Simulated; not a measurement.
**The substitutional impurity Sb_O in LiTaO3 (R3c) at charge −1**

One charge state (−1) of a substitutional impurity in LiTaO3 (R3c), run in a cell of 80 host atoms with 1 O taken out and 1 Sb put in.

Program: an electronic-structure code. Level of theory: plane-wave PAW DFT, PBEsol; relaxation and single points of a defect supercell at fixed charge in a uniform background. Results are calculated unless marked as measured.

## Step 1: Set-up

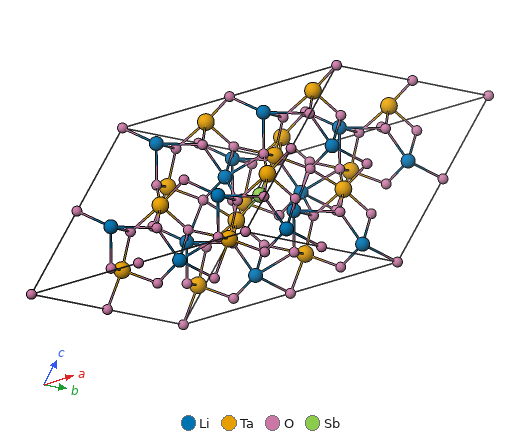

Start, viewed from a free direction; lithium blue, tantalum orange, oxygen pink, antimony green. Bonds to atoms that aren't drawn are left out. Some periodic images of atoms are drawn too.

The cell holds 80 atoms: 16 Li, 16 Ta, 47 O and 1 Sb. Cell: a = 10.934 Å, b = 10.934 Å, c = 10.934 Å, α = 56.1°, β = 56.1°, γ = 56.1°. It derives from LiTaO3 (space group R3c). Nearest the centre at fractional (0.682, 0.362, 0.559): Sb56 at 0.00 Å, Ta3 at 1.92 Å, Li42 at 2.04 Å, Ta54 at 2.06 Å, Li51 at 2.28 Å, O58 at 2.72 Å, O57 at 2.72 Å, O15 at 2.79 Å. The cell carries charge −1.

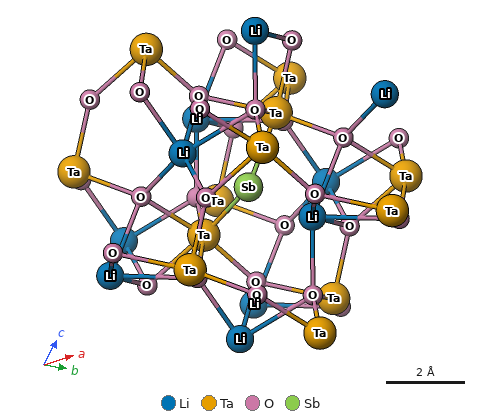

The atoms within 5 Å of the centre.

As a file:

```xyz
80
Lattice="5.1392 2.9671 9.1830 -5.1392 2.9671 9.1830 0.0000 -5.9342 9.1830" Properties=species:S:1:pos:R:3 pbc="T T T"
Li    0.0000    0.0000    3.8900
Li    0.0000    0.0000   10.7772
Ta    0.0000    0.0000   13.7634
Ta    0.0000    0.0000    6.8761
O     0.6359    1.5305    7.8359
O    -0.9262    1.2690    5.5401
O     1.5621    0.1676    5.5401
O    -0.6359   -1.4367    5.5401
O    -1.6434   -0.2145    7.8359
O     1.0075   -1.3160    7.8359
Li    0.0000   -2.9671    8.4815
Li    0.0000   -2.9671   15.3687
Ta    0.0000   -2.9671   18.3549
Ta    0.0000   -2.9671   11.4676
O     0.6359   -1.4367   12.4274
O    -0.9262   -1.6981   10.1316
O     1.5621   -2.7995   10.1316
O    -0.6359   -4.4038   10.1316
O    -1.6434   -3.1816   12.4274
O     1.0075   -4.2831   12.4274
Li   -2.5696    1.4836    8.4815
Li   -2.5696    1.4836   15.3687
Ta   -2.5696    1.4836   18.3549
Ta   -2.5696    1.4836   11.4676
O    -1.9337    3.0140   12.4274
O    -3.4958    2.7526   10.1316
O    -1.0075    1.6512   10.1316
O    -3.2055    0.0469   10.1316
O    -4.2130    1.2690   12.4274
O    -1.5621    0.1676   12.4274
Li   -2.5696   -1.4836   13.0730
Li   -2.5696   -1.4836   19.9602
Ta   -2.5696   -1.4836   22.9464
Ta   -2.5696   -1.4836   16.0591
O    -1.9337    0.0469   17.0189
O    -3.4958   -0.2145   14.7231
O    -1.0075   -1.3160   14.7231
O    -3.2055   -2.9202   14.7231
O    -4.2130   -1.6981   17.0189
O    -1.5621   -2.7995   17.0189
Li    2.5696    1.4836    8.4815
Li    2.5696    1.4836   15.3687
Ta    2.5696    1.4836   18.3549
Ta    2.5696    1.4836   11.4676
O     3.2055    3.0140   12.4274
O     1.6434    2.7526   10.1316
O     4.1317    1.6512   10.1316
O     1.9337    0.0469   10.1316
O     0.9262    1.2690   12.4274
O     3.5771    0.1676   12.4274
Li    2.5696   -1.4836   13.0730
Li    2.5696   -1.4836   19.9602
Ta    2.5696   -1.4836   22.9464
Ta    2.5696   -1.4836   16.0591
O     3.2055    0.0469   17.0189
Sb    1.6434   -0.2145   14.7231
O     4.1317   -1.3160   14.7231
O     1.9337   -2.9202   14.7231
O     0.9262   -1.6981   17.0189
O     3.5771   -2.7995   17.0189
Li    0.0000    2.9671   13.0730
Li    0.0000    2.9671   19.9602
Ta    0.0000    2.9671   22.9464
Ta    0.0000    2.9671   16.0591
O     0.6359    4.4976   17.0189
O    -0.9262    4.2362   14.7231
O     1.5621    3.1347   14.7231
O    -0.6359    1.5305   14.7231
O    -1.6434    2.7526   17.0189
O     1.0075    1.6512   17.0189
Li    0.0000    0.0000   17.6645
Li    0.0000    0.0000   24.5517
Ta    0.0000    0.0000   27.5379
Ta    0.0000    0.0000   20.6506
O     0.6359    1.5305   21.6104
O    -0.9262    1.2690   19.3146
O     1.5621    0.1676   19.3146
O    -0.6359   -1.4367   19.3146
O    -1.6434   -0.2145   21.6104
O     1.0075   -1.3160   21.6104
```

Known beforehand: the electronic dielectric constant, (5.06, 5.06, 5.17), and the static one, (42.66, 42.66, 37.55), from a response run on this crystal (DFPT, PBEsol) at that run's own cell.

The cell's shortest repeat is 10.3 Å.

## Step 2: Relaxing the atoms, PBEsol

Each atom starts 0.05 Å or so off its site in a random direction. Forces are taken at one point at (¼, ¼, ¼). The cell holds 1 electron more than the neutral one, with a uniform background that keeps it neutral on the whole.

Contents of qm1.relax/input.yaml:

```yaml
crystal:
  lattice:
    - [2.56960308, 1.48356101, 4.59149847]
    - [-2.56960308, 1.48356101, 4.59149847]
    - [0.0, -2.96712207, 4.59149845]
  atoms:
    - { symbol: Li, position: [0.28240328, 0.28240328, 0.28240328] }
    - { symbol: Li, position: [0.78240328, 0.78240328, 0.78240328] }
    - { symbol: Ta, position: [0.99919127, 0.99919127, 0.99919127] }
    - { symbol: Ta, position: [0.49919127, 0.49919127, 0.49919127] }
    - { symbol: O, position: [0.86454189, 0.61706691, 0.22499564] }
    - { symbol: O, position: [0.36454189, 0.72499564, 0.11706691] }
    - { symbol: O, position: [0.72499564, 0.11706691, 0.36454189] }
    - { symbol: O, position: [0.11706691, 0.36454189, 0.72499564] }
    - { symbol: O, position: [0.22499564, 0.86454189, 0.61706691] }
    - { symbol: O, position: [0.61706691, 0.22499564, 0.86454189] }
  supercell: [2, 2, 2]
  defects: [{ substitution: { at: 55, symbol: Sb } }]
total_charge: -1
basis:
  ecutwfc: 420
  xc_grid: 2
hamiltonian:
  xc: pbesol
kpoints:
  mp_grid: { grid: [1, 1, 1], shift: [0.25, 0.25, 0.25] }
scf:
  occupations: { method: fixed }
  max_iter: 100
output:
  forces: true
  charged_corrections:
    epsilon: [5.06, 5.06, 5.17]
    static_epsilon: [42.66, 42.66, 37.55]
relax:
  f_tol: 0.02
  max_steps: 80
  random_displacement: { amplitude: 0.05, seed: 5631 }
checkpoint:
  write: "../qm1.relax.run"
  compress: false
  write_wavefunctions: true
  write_every: 100000
```

The run is started by

```sh
$ dft run input.yaml --threads 4 --pin off --max-ram 7536MiB --backend cpu --events-out ev --progress --plain --runs-dir out
```

Numbers of over 12 decimals in the logs are rounded to 6 here.

Output:

```text
[... repeated set-up lines and file paths are left out, and long positions are rounded to six places ...]
Engine: dft, aarch64-unknown-linux-gnu
Pseudopotentials: kind: paw
Pseudopotential: Li, paw, valence charge 3, recommended cutoff 420 eV (normal), Li.paw
Pseudopotential: Ta, paw, valence charge 13, recommended cutoff 420 eV (normal), Ta.paw
Pseudopotential: O, paw, valence charge 6, recommended cutoff 420 eV (normal), O.paw
Pseudopotential: Sb, paw, valence charge 15, recommended cutoff 420 eV (normal), Sb.paw
Functional definition: PBEsol
  exchange = pbesol_x
  correlation = pbesol_c
Crystal: 80 atoms, lattice volume = 840.170 Å³
Basis set: ecut = 420 eV, 16399 PW (Γ), exchange–correlation on 150×150×150 points (8 copies of the dense FFT grid, shifted against one another)
Bands: 357, of which v1, the nominal top of the filled ones, is band 277 counted from 1 (276 counted from 0)
Symmetry: 1 space group operations
k-points: 1
Non-local potential: Li, projectors of the file, l = 0: 3, l = 1: 2, l = 2: 1
Non-local potential: Ta, projectors of the file, l = 0: 3, l = 1: 2, l = 2: 2, l = 3: 1
Non-local potential: O, projectors of the file, l = 0: 2, l = 1: 2, l = 2: 1
Non-local potential: Sb, projectors of the file, l = 0: 2, l = 1: 2, l = 2: 2, l = 3: 2
PAW form: soft (Blöchl's): semilocal exchange-correlation on the pseudo side does not see the compensation charge
PAW frozen core: Ta, regenerated for the run's functional, and the local potential with it (the file was generated under x = pbe(κ = 0.804, μ = 0.219515), c = pbe(β = 0.066725))
PAW frozen core: O, regenerated for the run's functional, and the local potential with it (the file was generated under x = pbe(κ = 0.804, μ = 0.219515), c = pbe(β = 0.066725))
PAW frozen core: Sb, regenerated for the run's functional, and the local potential with it (the file was generated under x = pbe(κ = 0.804, μ = 0.219515), c = pbe(β = 0.066725))
PAW one-centre angular grid: Li, 110 points (default); XC on 64 Gauss nodes
PAW one-centre angular grid: Ta, 590 points (default); XC on 64 Gauss nodes
PAW one-centre angular grid: O, 110 points (default); XC on 64 Gauss nodes
PAW one-centre angular grid: Sb, 590 points (default); XC on 64 Gauss nodes
Initial density: superposition of atomic densities (neutral atoms scaled as one to the charged cell's electrons: chi_scale 0, normalization atom), corrected by the library's trained network
Initial wavefunctions: pseudopotential atomic-orbital guess
Functional: x = pbesol(κ = 0.804, μ = 0.123457), c = pbesol(β = 0.046)
SCF iter   1: F=—  HF=-192983.803539 eV  |F-HF|=—  |Δ(HF+E_count)|=         —  Δρ=2.17e-2  dr2=4.24e0  ethr=1.77e-3  ⟨swp⟩=5.0  Hψ=1120  notcnv=0  defer=78
preconditioner: auto → Resta (q_TF=auto, 2.545 Å⁻¹)  ε∞=5.2  [insulator: Δε(μ)=1.891 eV  Ē_g=12.322 eV  n_scr=234 (ndim 8)  ℏωp=25.1 eV  f_vac=0.017  ε∞_Penn≈5.2]
SCF iter   2: F=—  HF=-192982.848717 eV  |F-HF|=—  |Δ(HF+E_count)|=   9.55e-1  Δρ=6.18e-3  dr2=3.85e-1  ethr=7.66e-4  ⟨swp⟩=2.0  Hψ=518  notcnv=0  defer=76
SCF iter   3: F=—  HF=-192982.769337 eV  |F-HF|=—  |Δ(HF+E_count)|=   7.94e-2  Δρ=2.74e-3  dr2=9.59e-2  ethr=6.94e-5  ⟨swp⟩=3.0  Hψ=432  notcnv=0  defer=78
SCF iter   4: F=—  HF=-192982.746592 eV  |F-HF|=—  |Δ(HF+E_count)|=   2.27e-2  Δρ=1.21e-3  dr2=2.10e-2  ethr=1.73e-5  ⟨swp⟩=3.0  Hψ=532  notcnv=0  defer=78
SCF iter   5: F=—  HF=-192982.741434 eV  |F-HF|=—  |Δ(HF+E_count)|=   5.16e-3  Δρ=4.33e-4  dr2=2.09e-3  ethr=3.79e-6  ⟨swp⟩=2.0  Hψ=517  notcnv=0  defer=78
SCF iter   6: F=—  HF=-192982.741113 eV  |F-HF|=—  |Δ(HF+E_count)|=   3.21e-4  Δρ=1.32e-4  dr2=2.15e-4  ethr=3.77e-7  ⟨swp⟩=2.0  Hψ=528  notcnv=0  defer=78
SCF iter   7: F=—  HF=-192982.741087 eV  |F-HF|=—  |Δ(HF+E_count)|=   2.53e-5  Δρ=4.21e-5  dr2=2.31e-5  ethr=3.88e-8  ⟨swp⟩=2.0  Hψ=429  notcnv=0  defer=78
SCF iter   8: F=-192982.741081 eV  HF=-192982.741088 eV  |F-HF|=7.10e-6  |Δ(HF+E_count)|=   7.54e-7  Δρ=3.55e-5  dr2=9.46e-6  ethr=1.81e-9  ⟨swp⟩=4.0  Hψ=1061  notcnv=0
SCF 1 converged in 8 iterations: F = -192982.741081 eV  dr2 = 9.46e-6
  greatest PAW one-centre occupation: 1.007 electrons in one spin orbital (limit 2), on the Sb atom at site 55 (counted from 0), in its partial waves of l = 2
relax step   1: F+E_penalty+E_count = -192982.74108106 eV  Δ(F+E_penalty+E_count) = +0.000e0 eV  max|allowed force component| = 2.869e1 eV/Å  Δτ_max = 0.0000 Å  (8 SCF iters, dr2 threshold 1.00e-5 eV, accepted)
[... the SCF cycles and remarks between the steps are left out from here to the last step ...]
relax step   2: F+E_penalty+E_count = -192991.30667581 eV  Δ(F+E_penalty+E_count) = -8.566e0 eV  max|allowed force component| = 7.715e0 eV/Å  Δτ_max = 0.1949 Å  (7 SCF iters, dr2 threshold 1.00e-4 eV, accepted)
relax step   3: F+E_penalty+E_count = -192995.40452511 eV  Δ(F+E_penalty+E_count) = -4.098e0 eV  max|allowed force component| = 3.594e0 eV/Å  Δτ_max = 0.1948 Å  (7 SCF iters, dr2 threshold 1.00e-4 eV, accepted)
relax step   4: F+E_penalty+E_count = -192997.14039033 eV  Δ(F+E_penalty+E_count) = -1.736e0 eV  max|allowed force component| = 1.716e0 eV/Å  Δτ_max = 0.1949 Å  (6 SCF iters, dr2 threshold 1.00e-4 eV, accepted)
relax step   5: F+E_penalty+E_count = -192997.94361026 eV  Δ(F+E_penalty+E_count) = -8.032e-1 eV  max|allowed force component| = 6.703e-1 eV/Å  Δτ_max = 0.1949 Å  (6 SCF iters, dr2 threshold 1.00e-4 eV, accepted)
relax step   6: F+E_penalty+E_count = -192998.31516266 eV  Δ(F+E_penalty+E_count) = -3.716e-1 eV  max|allowed force component| = 6.863e-1 eV/Å  Δτ_max = 0.1939 Å  (7 SCF iters, dr2 threshold 6.86e-5 eV, accepted)
relax step   7: F+E_penalty+E_count = -192998.63595274 eV  Δ(F+E_penalty+E_count) = -3.208e-1 eV  max|allowed force component| = 4.536e-1 eV/Å  Δτ_max = 0.2000 Å  (7 SCF iters, dr2 threshold 7.19e-5 eV, accepted)
relax step   8: F+E_penalty+E_count = -192998.67200468 eV  Δ(F+E_penalty+E_count) = -3.605e-2 eV  max|allowed force component| = 7.781e-1 eV/Å  Δτ_max = 0.1962 Å  (7 SCF iters, dr2 threshold 8.99e-5 eV, accepted)
relax step   9: F+E_penalty+E_count = -192998.79792661 eV  Δ(F+E_penalty+E_count) = -1.259e-1 eV  max|allowed force component| = 5.713e-1 eV/Å  Δτ_max = 0.2000 Å  (7 SCF iters, dr2 threshold 1.00e-4 eV, accepted)
relax step  10: F+E_penalty+E_count = -192998.91317711 eV  Δ(F+E_penalty+E_count) = -1.153e-1 eV  max|allowed force component| = 3.543e-1 eV/Å  Δτ_max = 0.0727 Å  (5 SCF iters, dr2 threshold 1.00e-4 eV, accepted)
relax step  11: F+E_penalty+E_count = -192998.97377865 eV  Δ(F+E_penalty+E_count) = -6.060e-2 eV  max|allowed force component| = 2.613e-1 eV/Å  Δτ_max = 0.0587 Å  (6 SCF iters, dr2 threshold 4.83e-5 eV, accepted)
relax step  12: F+E_penalty+E_count = -192998.99551555 eV  Δ(F+E_penalty+E_count) = -2.174e-2 eV  max|allowed force component| = 1.606e-1 eV/Å  Δτ_max = 0.0309 Å  (5 SCF iters, dr2 threshold 2.63e-5 eV, accepted)
relax step  13: F+E_penalty+E_count = -192999.00854052 eV  Δ(F+E_penalty+E_count) = -1.302e-2 eV  max|allowed force component| = 2.521e-1 eV/Å  Δτ_max = 0.2000 Å  (7 SCF iters, dr2 threshold 9.75e-6 eV, accepted)
relax step  14: F+E_penalty+E_count = -192999.03124731 eV  Δ(F+E_penalty+E_count) = -2.271e-2 eV  max|allowed force component| = 9.216e-2 eV/Å  Δτ_max = 0.0234 Å  (5 SCF iters, dr2 threshold 2.40e-5 eV, accepted)
relax step  15: F+E_penalty+E_count = -192999.04038939 eV  Δ(F+E_penalty+E_count) = -9.142e-3 eV  max|allowed force component| = 6.782e-2 eV/Å  Δτ_max = 0.0398 Å  (7 SCF iters, dr2 threshold 1.14e-6 eV, accepted)
relax step  16: F+E_penalty+E_count = -192999.06133056 eV  Δ(F+E_penalty+E_count) = -2.094e-2 eV  max|allowed force component| = 1.028e-1 eV/Å  Δτ_max = 0.1923 Å  (8 SCF iters, dr2 threshold 6.15e-7 eV, accepted)
relax step  17: F+E_penalty+E_count = -192999.06849940 eV  Δ(F+E_penalty+E_count) = -7.169e-3 eV  max|allowed force component| = 8.524e-2 eV/Å  Δτ_max = 0.0171 Å  (5 SCF iters, dr2 threshold 5.72e-6 eV, accepted)
relax step  18: F+E_penalty+E_count = -192999.07511037 eV  Δ(F+E_penalty+E_count) = -6.611e-3 eV  max|allowed force component| = 6.928e-2 eV/Å  Δτ_max = 0.1132 Å  (6 SCF iters, dr2 threshold 5.00e-6 eV, accepted)
relax step  19: F+E_penalty+E_count = -192999.07855012 eV  Δ(F+E_penalty+E_count) = -3.440e-3 eV  max|allowed force component| = 6.318e-2 eV/Å  Δτ_max = 0.0427 Å  (6 SCF iters, dr2 threshold 3.17e-6 eV, accepted)
relax step  20: F+E_penalty+E_count = -192999.08054312 eV  Δ(F+E_penalty+E_count) = -1.993e-3 eV  max|allowed force component| = 3.694e-2 eV/Å  Δτ_max = 0.0121 Å  (5 SCF iters, dr2 threshold 2.64e-6 eV, accepted)
relax step  21: F+E_penalty+E_count = -192999.08189128 eV  Δ(F+E_penalty+E_count) = -1.348e-3 eV  max|allowed force component| = 2.448e-2 eV/Å  Δτ_max = 0.0320 Å  (6 SCF iters, dr2 threshold 4.67e-7 eV, accepted)
relax step  22: F+E_penalty+E_count = -192999.08263001 eV  Δ(F+E_penalty+E_count) = -7.387e-4 eV  max|allowed force component| = 1.809e-2 eV/Å  Δτ_max = 0.0177 Å  (7 SCF iters, accepted)
SCF iter   1: F=—  HF=-192999.083678 eV  |F-HF|=—  |Δ(HF+E_count)|=         —  Δρ=5.75e-4  dr2=2.38e-3  ethr=5.40e-6  ⟨swp⟩=5.0  Hψ=707  notcnv=0  defer=78
SCF iter   2: F=—  HF=-192999.083357 eV  |F-HF|=—  |Δ(HF+E_count)|=   3.21e-4  Δρ=3.05e-4  dr2=6.06e-4  ethr=4.29e-7  ⟨swp⟩=2.0  Hψ=567  notcnv=0  defer=78
SCF iter   3: F=—  HF=-192999.083294 eV  |F-HF|=—  |Δ(HF+E_count)|=   6.22e-5  Δρ=1.55e-4  dr2=2.09e-4  ethr=1.09e-7  ⟨swp⟩=2.0  Hψ=532  notcnv=0  defer=76
SCF iter   4: F=—  HF=-192999.083231 eV  |F-HF|=—  |Δ(HF+E_count)|=   6.35e-5  Δρ=3.21e-5  dr2=9.59e-6  ethr=3.78e-8  ⟨swp⟩=2.0  Hψ=532  notcnv=0  defer=76
SCF iter   5: F=—  HF=-192999.083342 eV  |F-HF|=—  |Δ(HF+E_count)|=   1.11e-4  Δρ=1.22e-5  dr2=1.38e-6  ethr=1.73e-9  ⟨swp⟩=2.0  Hψ=541  notcnv=0  defer=76
SCF iter   6: F=—  HF=-192999.083343 eV  |F-HF|=—  |Δ(HF+E_count)|=   2.23e-7  Δρ=6.36e-6  dr2=3.22e-7  ethr=2.49e-10  ⟨swp⟩=2.0  Hψ=532  notcnv=0  defer=76
SCF iter   7: F=-192999.083343 eV  HF=-192999.083343 eV  |F-HF|=1.49e-8  |Δ(HF+E_count)|=   2.69e-8  Δρ=2.45e-6  dr2=4.91e-8  ethr=1.81e-11  ⟨swp⟩=4.0  Hψ=1060  notcnv=0
SCF 23 converged in 7 iterations: F = -192999.083343 eV  dr2 = 4.91e-8
relax step  23: F+E_penalty+E_count = -192999.08334261 eV  Δ(F+E_penalty+E_count) = -7.126e-4 eV  max|allowed force component| = 1.735e-2 eV/Å  Δτ_max = 0.0219 Å  (7 SCF iters, accepted)
NSCF: frozen V_eff on 1 k-points
the band table was solved once a step of the walk had ended and its energy, with any forces and stress, was formed, with the checks that follow a solve (1547 applications of the Hamiltonian). They found nothing against the state; [...]
SCF converged after 7 iterations
Free energy (F): -192999.083343 eV
Harris-Foulkes:  -192999.083343 eV  (|F-HF|=1.49e-8)
Internal energy: -192999.083343 eV  (E = F + TS)
E sigma→0 (E₀):  -192999.083343 eV
Fermi energy:    10.604021 eV
--- Per-component energies (eV) ---
  E_band       = -4638.544676
  E_kinetic    = 14654.513310
  E_local      = -32362.587026  (includes V_loc(G=0)·N_el)
  E_nonlocal   = 2386.969412
  E_hartree    = 11445.876422
  E_xc         = -7217.090906
  E_vxc        = -7989.806486  (∫ρ·V_xc dr)
  E_paw        = -144349.176191  (= ΣΔE_a)
  E_vpaw       = -4219.504949  (= ΣTr[D̂ρ^β])
  E_aug_tail   = 0.118543  (compensation charges beyond the density's cutoff)
  E_ewald      = -37563.115639
  E_core_change = 5.408732  (= ΣΔE_core)
  E_smearing   = -0.000000  (= −TS)
  E_closure    = 0.000000  (closes the sum)
  E_deformation_potential = -18.576974  (in the stress; not in F)
  Σ components = -192999.083343   (vs F -192999.083343, Δ=0.00e0)
--- Forces (eV/Å), atoms counted from 1 ---
  atom   1  Li     0.00077011     0.00074462     0.00179980
  atom   2  Li    -0.00049850    -0.00074755     0.00038166
  atom   3  Ta    -0.00653835     0.00353183     0.00154886
  [... 11 atoms left out ...]
  atom  15  O     -0.00047149    -0.00075723    -0.00192520
  [... 26 atoms left out ...]
  atom  42  Li    -0.00342500    -0.01537021    -0.00317864
  [... 8 atoms left out ...]
  atom  51  Li    -0.00471213    -0.00102724     0.00130708
  [... 2 atoms left out ...]
  atom  54  Ta    -0.00160383     0.01170855     0.01076392
  atom  55  O      0.00165353     0.00033148    -0.00279221
  atom  56  Sb    -0.00246560     0.00431170     0.00238926
  atom  57  O      0.00252397    -0.00447745     0.00416988
  atom  58  O     -0.00218955     0.00295375    -0.00226144
  atom  59  O      0.00557001     0.00362504    -0.00174653
  [... 21 atoms left out ...]
  max |Σ_I F_I| component: 1.28e-4 eV/Å
--- Charged-cell corrections in eV (Makov–Payne, q = -1.000 e, ε = [42.660, 42.660, 37.550]) ---
  F (periodic)     = -192999.083343  (uncorrected; the corrections below are reported, never added to it)
  E_corr1          = +0.053693  (monopole, q²α_M/2ε̄L, of the cell on which ε is isotropic)
  F Makov-Payne    = -192999.029649  (F + E_corr1; no measured alignment; for a localised charge, not one spread in a band: unchecked)
  no potential alignment in this run, which stands beside a crystal: run the host's input off dft write-host-input, and read the two finished runs by dft place-levels (neither reads a slab, a wire or a sheet, whose cell leaves a vacuum)
--- Band table (eV) ---
  k-point 0: bands = ["-58.8583", "-58.8531", "-58.8435", "-58.8269", [... 349 left out ...] "18.1855", "18.2852", "18.3396", "18.3863"]
--- Relaxed structure (23 steps of the walk, 23 accepted, 0 SCFs on fresh bases) ---
  F+E_penalty+E_count = -192999.08334261 eV   max|allowed force component| = 1.735e-2 eV/Å
  atoms:
    - { symbol: Li, position: [0.134931, 0.141479, 0.152995] }
    - { symbol: Li, position: [0.385771, 0.394504, 0.383783] }
    - { symbol: Ta, position: [0.479005, 0.513222, 0.492628] }
    [... 11 atoms left out ...]
    - { symbol: O, position: [0.421535, 0.314505, 0.612637] }
    [... 26 atoms left out ...]
    - { symbol: Li, position: [0.962489, 0.476001, 0.280135] }
    [... 8 atoms left out ...]
    - { symbol: Li, position: [0.612190, 0.136975, 0.646696] }
    [... 2 atoms left out ...]
    - { symbol: Ta, position: [0.756661, 0.237271, 0.760659] }
    - { symbol: O, position: [0.935396, 0.302841, 0.632369] }
    - { symbol: Sb, position: [0.777166, 0.336107, 0.459395] }
    - { symbol: O, position: [0.878196, 0.023450, 0.716392] }
    - { symbol: O, position: [0.560741, 0.186222, 0.849314] }
    - { symbol: O, position: [0.617055, 0.424695, 0.808989] }
    [... 21 atoms left out ...]
```

Elapsed: 4.8 min, on 4 threads of Arm Neoverse V2, shared host; peak memory 2 GiB; 18 min of CPU time.

[end of part 1 of 2]

[Logs are printed without paths, hosts, clocks, repeated set-up lines and the standing remarks that a program may print on its own settings, such as how far it seeks lower states.]

[Hosts, paths, dates, database ids (printed as entryN), source tags and the programs' standing remarks are cut or masked in the printed files.]

[A defect's name tells the site on which it was built; relaxed atoms can leave that site.]

[For some hosts the program warned that the k-mesh of the response run may be too coarse for force constants and the static dielectric constant; such warnings are not shown here.]
